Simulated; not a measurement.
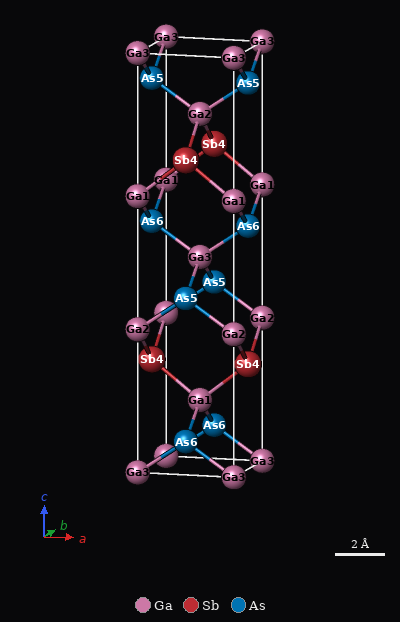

Fig. 1: The starting structure (ball-and-stick view of the cell 2 times as large as that of the calculation, set on its symmetry axes, seen slightly off an axis; atoms are numbered from 1 in the order of the input). An atom can appear more than once, as a periodic image.

**Run report: Ga₃SbAs₂, geometry relaxation (part 1 of 2)**

System: Ga₃SbAs₂ (6 atoms in the cell).
Method: DFT PBE, scalar-relativistic, plane waves, PAW, no spin polarisation.

The structure was made by a generator, so it may or may not be a known phase. Figures and captions count atoms from 1; the log counts them from 0 in places.

Input file
```yaml
crystal:
  lattice:
    - [-2.0878419398, 2.0878419398, 8.8556892829]
    - [2.0878419398, -2.0878419398, 8.8556892829]
    - [2.0878419398, 2.0878419398, -8.8556892829]
  atoms:
    - { symbol: Ga, position: [0.658838684, 0.658838684, 0.0] }
    - { symbol: Ga, position: [0.341161316, 0.341161316, 0.0] }
    - { symbol: Ga, position: [0.0, 0.0, 0.0] }
    - { symbol: Sb, position: [0.75, 0.25, 0.5] }
    - { symbol: As, position: [0.4206192238, 0.9206192238, 0.5] }
    - { symbol: As, position: [0.0793807762, 0.5793807762, 0.5] }
basis:
  ecutwfc: 420
kpoints:
  mp_grid: { grid: [12, 12, 12] }
hamiltonian:
  xc: pbe
scf:
  occupations: { method: fermi_dirac, width: 0.15 }
output:
  forces: true
  stress: true
  eigenvalues: true
relax:
  adjacent_minimum: "off"
  f_tol: 0.001
  max_steps: 60
  cell: { stress_tol: 0.01 }
```

Launched with:
```bash
dft run input.yaml --threads 1 --pin off --max-ram 2560MiB --backend cpu --events-out ev --progress --plain --runs-dir out
```

Log
```
basis.fft_grid_basis auto: the FFT boxes are laid along the combinations [[1, 0, 1], [0, 1, 1], [0, 0, 1]] of the cell's own vectors, 4.176, 4.176 and 9.335 Å long. The dense box has 30×30×64 points. Along the cell's own vectors, as sized, it would have 64×64×64, 4.55 times as many. Of the 8 symmetry operations that the crystal satisfies within crystal.symmetry.tolerance (time reversal apart; of a slab, those that keep its plane) the dense box along the cell's own vectors carries 8, and the one as laid loses 6 of those. basis.fft_grid_basis: typed keeps the cell's own vectors: state it where this run's energies or levels are differenced outside the engine with another run's, or held beside a run that keeps those vectors.
band count auto-derived: 52 (N_el = 84.0; filled up to band 42; 51 by the electrons, moments and atoms)
Engine: dft, x86_64-unknown-linux-gnu
Pseudopotentials: kind: paw
Pseudopotential: Ga, paw, valence charge 13, recommended cutoff 420 eV (normal), Ga.paw
Pseudopotential: Sb, paw, valence charge 15, recommended cutoff 420 eV (normal), Sb.paw
Pseudopotential: As, paw, valence charge 15, recommended cutoff 420 eV (normal), As.paw
Functional definition: PBE
  parameter kappa = 0.804
  parameter beta = 0.06672455060314922
  exchange = pbe_x(kappa = kappa, mu = beta*pi^2/3)
  correlation = pbe_c(beta = beta)
Crystal: 6 atoms, lattice volume = 154.411 Å³
Basis set: ecut = 420 eV, 3001 PW (Γ), FFT grids on a1+a3, a2+a3, a3, exchange–correlation on 60×60×128 points (8 copies of the dense FFT grid, shifted against one another)
Bands: 52, of which v1, the nominal top of the filled ones, is band 42 counted from 1 (41 counted from 0)
Symmetry: 8 space group operations
Space group: I-4m2 (ITA 119), of the structure as read, at distance tolerance 5.4e-5 Å
k-points: 163 of 1728 (time reversal used)
Non-local potential: Ga, projectors of the file, l = 0: 2, l = 1: 2, l = 2: 3, l = 3: 1
Non-local potential: Sb, projectors of the file, l = 0: 2, l = 1: 2, l = 2: 2, l = 3: 2
Non-local potential: As, projectors of the file, l = 0: 2, l = 1: 2, l = 2: 3, l = 3: 1
PAW form: soft (Blöchl's): semilocal exchange-correlation on the pseudo side does not see the compensation charge
PAW one-centre angular grid: Ga, 590 points (default); XC on 64 Gauss nodes
PAW one-centre angular grid: Sb, 590 points (default); XC on 64 Gauss nodes
PAW one-centre angular grid: As, 590 points (default); XC on 64 Gauss nodes
Initial density: superposition of atomic densities (neutral atoms: chi_scale 0, normalization atom), corrected by the library's trained network
Initial wavefunctions: pseudopotential atomic-orbital guess
Functional: x = pbe(κ = 0.804, μ = 0.2195149727645171), c = pbe(β = 0.06672455060314922)
SCF iter   1: F=—  HF=-27547.417211 eV  |F-HF|=—  |Δ(HF+E_count)|=         —  Δρ=1.96e-3  dr2=1.12e-2  ethr=1.77e-3  ⟨swp⟩=7.1  Hψ=31793  notcnv=0
preconditioner: auto → Kerker (q_TF=auto, 2.465 Å⁻¹)  [metal: Δε(μ)=0.283 eV  Ē_g=14.412 eV  σ=0.150 eV  W_gap=0.39  n_scr=42 (ndim 8)  ℏωp=22.0 eV  f_vac=0.100  D(μ)=0.16/eV (n_scr^D=0)]
SCF iter   2: F=—  HF=-27547.412286 eV  |F-HF|=—  |Δ(HF+E_count)|=   4.93e-3  Δρ=1.27e-3  dr2=4.43e-3  ethr=1.34e-5  ⟨swp⟩=2.0  Hψ=12283  notcnv=0
SCF iter   3: F=—  HF=-27547.411778 eV  |F-HF|=—  |Δ(HF+E_count)|=   5.08e-4  Δρ=7.28e-4  dr2=1.18e-3  ethr=5.28e-6  ⟨swp⟩=2.0  Hψ=12761  notcnv=0
SCF iter   4: F=—  HF=-27547.411349 eV  |F-HF|=—  |Δ(HF+E_count)|=   4.29e-4  Δρ=3.39e-4  dr2=2.29e-4  ethr=1.40e-6  ⟨swp⟩=2.0  Hψ=12830  notcnv=0
SCF iter   5: F=—  HF=-27547.411429 eV  |F-HF|=—  |Δ(HF+E_count)|=   7.99e-5  Δρ=1.34e-4  dr2=6.33e-5  ethr=2.72e-7  ⟨swp⟩=2.0  Hψ=12742  notcnv=0
SCF iter   6: F=—  HF=-27547.411475 eV  |F-HF|=—  |Δ(HF+E_count)|=   4.59e-5  Δρ=7.03e-5  dr2=1.04e-5  ethr=7.54e-8  ⟨swp⟩=2.7  Hψ=14136  notcnv=0
SCF iter   7: F=—  HF=-27547.411479 eV  |F-HF|=—  |Δ(HF+E_count)|=   4.12e-6  Δρ=3.89e-5  dr2=2.76e-6  ethr=1.24e-8  ⟨swp⟩=2.0  Hψ=15405  notcnv=0
SCF iter   8: F=—  HF=-27547.411479 eV  |F-HF|=—  |Δ(HF+E_count)|=   2.05e-7  Δρ=1.37e-5  dr2=1.03e-6  ethr=3.28e-9  ⟨swp⟩=2.0  Hψ=15383  notcnv=0
SCF iter   9: F=—  HF=-27547.411479 eV  |F-HF|=—  |Δ(HF+E_count)|=   7.64e-8  Δρ=6.01e-6  dr2=2.99e-7  ethr=1.22e-9  ⟨swp⟩=2.0  Hψ=12900  notcnv=0
SCF iter  10: F=—  HF=-27547.411479 eV  |F-HF|=—  |Δ(HF+E_count)|=   5.56e-8  Δρ=4.20e-6  dr2=1.15e-7  ethr=1.19e-10  ⟨swp⟩=4.9  Hψ=30800  notcnv=0
SCF iter  11: F=-27547.411479 eV  HF=-27547.411479 eV  |F-HF|=6.13e-9  |Δ(HF+E_count)|=   4.88e-9  Δρ=2.31e-6  dr2=2.18e-8  ethr=1.19e-10  ⟨swp⟩=4.1  Hψ=24472  notcnv=0
SCF 1 converged in 11 iterations: F = -27547.411479 eV  dr2 = 2.18e-8
  greatest PAW one-centre occupation: 0.999 electrons in one spin orbital (limit 2), on the As atom at site 5 (counted from 0), in its partial waves of l = 2
relax step   1: F+E_penalty+E_count = -27547.41147910 eV  Δ(F+E_penalty+E_count) = +0.000e0 eV  max|allowed force component| = 1.830e-2 eV/Å  Δτ_max = 0.0000 Å  P = +0.046 GPa  Ω = 154.411 Å³  (11 SCF iters, dr2 threshold 1.00e-7 eV, accepted)
Crystal: 6 atoms, lattice volume = 154.595 Å³
Initial density: handed on by an earlier stage of this run
Initial wavefunctions: those handed on with the density
iter 1 solved again at ethr=4.54e-8 eV; its pass at ethr=3.10e-3 eV (dr2=3.81e-5 eV) is discarded
SCF iter   1: F=—  HF=-27547.411457 eV  |F-HF|=—  |Δ(HF+E_count)|=         —  Δρ=2.86e-4  dr2=3.63e-5  ethr=4.54e-8  ⟨swp⟩=2.1  Hψ=35116  notcnv=0
preconditioner: auto → Kerker (q_TF=auto, 2.465 Å⁻¹)  [metal: Δε(μ)=0.267 eV  Ē_g=14.394 eV  σ=0.150 eV  W_gap=0.37  n_scr=42 (ndim 8)  ℏωp=21.9 eV  f_vac=0.092  D(μ)=0.16/eV (n_scr^D=0)]
SCF iter   2: F=—  HF=-27547.411451 eV  |F-HF|=—  |Δ(HF+E_count)|=   5.48e-6  Δρ=1.50e-4  dr2=1.21e-5  ethr=4.32e-8  ⟨swp⟩=1.0  Hψ=8476  notcnv=0
SCF iter   3: F=—  HF=-27547.411451 eV  |F-HF|=—  |Δ(HF+E_count)|=   4.05e-7  Δρ=2.00e-5  dr2=1.27e-6  ethr=1.44e-8  ⟨swp⟩=2.0  Hψ=10417  notcnv=0
SCF iter   4: F=—  HF=-27547.411451 eV  |F-HF|=—  |Δ(HF+E_count)|=   3.50e-7  Δρ=1.33e-5  dr2=4.70e-7  ethr=1.51e-9  ⟨swp⟩=2.0  Hψ=12863  notcnv=0
SCF iter   5: F=—  HF=-27547.411451 eV  |F-HF|=—  |Δ(HF+E_count)|=   1.37e-7  Δρ=4.96e-6  dr2=2.08e-7  ethr=5.60e-10  ⟨swp⟩=2.0  Hψ=12279  notcnv=0
SCF iter   6: F=—  HF=-27547.411451 eV  |F-HF|=—  |Δ(HF+E_count)|=   4.93e-8  Δρ=1.89e-6  dr2=3.73e-8  ethr=2.47e-10  ⟨swp⟩=2.0  Hψ=10142  notcnv=0
SCF iter   7: F=-27547.411451 eV  HF=-27547.411451 eV  |F-HF|=6.30e-9  |Δ(HF+E_count)|=   2.26e-9  Δρ=8.95e-7  dr2=7.53e-9  ethr=2.49e-11  ⟨swp⟩=4.1  Hψ=29618  notcnv=0
SCF 2 converged in 7 iterations: F = -27547.411451 eV  dr2 = 7.53e-9
relax step   2: F+E_penalty+E_count = -27547.41145089 eV  Δ(F+E_penalty+E_count) = +2.821e-5 eV  max|allowed force component| = 1.761e-2 eV/Å  Δτ_max = 0.0039 Å  P = -0.024 GPa  Ω = 154.595 Å³  energy of the carried Pulay correction = -3.806e-5 eV  (7 SCF iters, dr2 threshold 2.09e-8 eV, accepted)
Crystal: 6 atoms, lattice volume = 154.532 Å³
iter 1 solved again at ethr=1.24e-8 eV; its pass at ethr=3.10e-3 eV (dr2=1.04e-5 eV) is discarded
SCF iter   1: F=—  HF=-27547.411511 eV  |F-HF|=—  |Δ(HF+E_count)|=         —  Δρ=1.52e-4  dr2=1.03e-5  ethr=1.24e-8  ⟨swp⟩=2.3  Hψ=33945  notcnv=0
preconditioner: auto → Kerker (q_TF=auto, 2.465 Å⁻¹)  [metal: Δε(μ)=0.271 eV  Ē_g=14.396 eV  σ=0.150 eV  W_gap=0.37  n_scr=42 (ndim 8)  ℏωp=22.0 eV  f_vac=0.091  D(μ)=0.16/eV (n_scr^D=0)]
SCF iter   2: F=—  HF=-27547.411507 eV  |F-HF|=—  |Δ(HF+E_count)|=   3.99e-6  Δρ=8.00e-5  dr2=3.42e-6  ethr=1.22e-8  ⟨swp⟩=1.0  Hψ=8476  notcnv=0
SCF iter   3: F=—  HF=-27547.411507 eV  |F-HF|=—  |Δ(HF+E_count)|=   1.82e-7  Δρ=1.02e-5  dr2=3.55e-7  ethr=4.08e-9  ⟨swp⟩=2.0  Hψ=10434  notcnv=0
SCF iter   4: F=—  HF=-27547.411507 eV  |F-HF|=—  |Δ(HF+E_count)|=   7.62e-8  Δρ=5.95e-6  dr2=1.09e-7  ethr=4.22e-10  ⟨swp⟩=2.0  Hψ=15295  notcnv=0
SCF iter   5: F=—  HF=-27547.411507 eV  |F-HF|=—  |Δ(HF+E_count)|=   3.49e-8  Δρ=2.49e-6  dr2=6.16e-8  ethr=1.30e-10  ⟨swp⟩=2.0  Hψ=14373  notcnv=0
SCF iter   6: F=-27547.411507 eV  HF=-27547.411507 eV  |F-HF|=1.70e-8  |Δ(HF+E_count)|=   1.11e-8  Δρ=1.21e-6  dr2=1.48e-8  ethr=2.31e-11  ⟨swp⟩=2.4  Hψ=31410  notcnv=0
SCF 3 converged in 6 iterations: F = -27547.411507 eV  dr2 = 1.48e-8
relax step   3: F+E_penalty+E_count = -27547.41150681 eV  Δ(F+E_penalty+E_count) = -5.592e-5 eV  max|allowed force component| = 1.948e-4 eV/Å  Δτ_max = 0.0021 Å  P = +0.001 GPa  Ω = 154.532 Å³  energy of the carried Pulay correction = -2.515e-5 eV  (6 SCF iters, dr2 threshold 1.94e-8 eV, accepted)
Initial wavefunctions: pseudopotential atomic-orbital guess (no wavefunctions were taken with the density)
iter 1 solved again at ethr=3.86e-7 eV; its pass at ethr=3.10e-3 eV (dr2=3.25e-4 eV) is discarded
SCF iter   1: F=—  HF=-27547.411536 eV  |F-HF|=—  |Δ(HF+E_count)|=         —  Δρ=3.85e-6  dr2=3.76e-8  ethr=3.86e-7  ⟨swp⟩=3.0  Hψ=50609  notcnv=0
eigensolver tolerance schedule: the retry pair's looser diagonalisation over-reported the residual by 8636.40 of it (diagonalisation noise at an unbounded share of the residual, at the tolerance the schedule requests for it); recorded, not acted on — ethr = c·dr2/N_el stays at c = 1.0e-1
SCF iter   2: F=—  HF=-27547.411536 eV  |F-HF|=—  |Δ(HF+E_count)|=   1.97e-7  Δρ=3.27e-6  dr2=2.31e-8  ethr=4.47e-11  ⟨swp⟩=3.0  Hψ=19616  notcnv=0
SCF iter   3: F=—  HF=-27547.411536 eV  |F-HF|=—  |Δ(HF+E_count)|=   6.40e-9  Δρ=1.74e-6  dr2=1.29e-8  ethr=2.75e-11  ⟨swp⟩=2.0  Hψ=10068  notcnv=0
SCF iter   4: F=—  HF=-27547.411536 eV  |F-HF|=—  |Δ(HF+E_count)|=   1.18e-9  Δρ=6.26e-7  dr2=4.77e-9  ethr=1.54e-11  ⟨swp⟩=2.1  Hψ=10830  notcnv=0
SCF iter   5: F=—  HF=-27547.411536 eV  |F-HF|=—  |Δ(HF+E_count)|=  6.18e-11  Δρ=4.58e-7  dr2=1.36e-9  ethr=5.67e-12  ⟨swp⟩=2.8  Hψ=14288  notcnv=0
SCF iter   6: F=—  HF=-27547.411536 eV  |F-HF|=—  |Δ(HF+E_count)|=  1.89e-10  Δρ=7.12e-7  dr2=9.18e-10  ethr=1.62e-12  ⟨swp⟩=2.0  Hψ=15325  notcnv=0
SCF iter   7: F=—  HF=-27547.411536 eV  |F-HF|=—  |Δ(HF+E_count)|=  2.36e-10  Δρ=3.25e-7  dr2=2.38e-10  ethr=1.09e-12  ⟨swp⟩=2.1  Hψ=15337  notcnv=0
SCF iter   8: F=—  HF=-27547.411536 eV  |F-HF|=—  |Δ(HF+E_count)|=  4.73e-11  Δρ=2.34e-7  dr2=1.19e-10  ethr=1.00e-12  ⟨swp⟩=1.0  Hψ=8476  notcnv=0
SCF iter   9: F=—  HF=-27547.411536 eV  |F-HF|=—  |Δ(HF+E_count)|=  3.64e-11  Δρ=1.61e-7  dr2=5.34e-11  ethr=1.00e-12  ⟨swp⟩=1.0  Hψ=8476  notcnv=0
SCF iter  10: F=-27547.411536 eV  HF=-27547.411536 eV  |F-HF|=7.28e-12  |Δ(HF+E_count)|=  2.18e-11  Δρ=1.22e-8  dr2=3.05e-13  ethr=1.00e-12  ⟨swp⟩=5.0  Hψ=39580  notcnv=0
SCF 4 converged in 10 iterations: F = -27547.411536 eV  dr2 = 3.05e-13
relax step   4: F+E_penalty+E_count = -27547.41153555 eV  Δ(F+E_penalty+E_count) = -2.874e-5 eV  max|allowed force component| = 1.919e-4 eV/Å  Δτ_max = 0.0000 Å  P = +0.001 GPa  Ω = 154.532 Å³  stress off target by 8.93e-4 GPa  SCF on the basis re-selected at this cell (its energy is not comparable with the rows above)  (10 SCF iters)
```

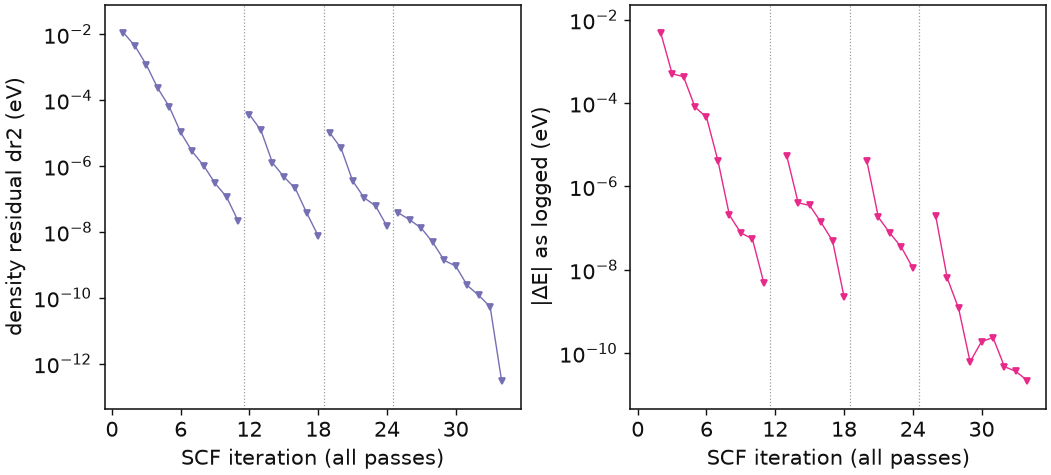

Fig. 2: Convergence of the self-consistent field: density residual dr2 and size of the energy change against the SCF iteration. The dotted lines part the SCF passes of the relaxation: geometry steps, rejected trials and re-solves on a re-selected basis. The passes take 11, 7, 6 and 10 iterations.

Run time: the PBE cell relaxation behind this (6 atoms in its input) took 5.3 min on one thread of Intel Xeon 6975P-C (Granite Rapids), with a peak memory of 1.1 GiB. The host was shared, so the time is rough. The program was a development build.
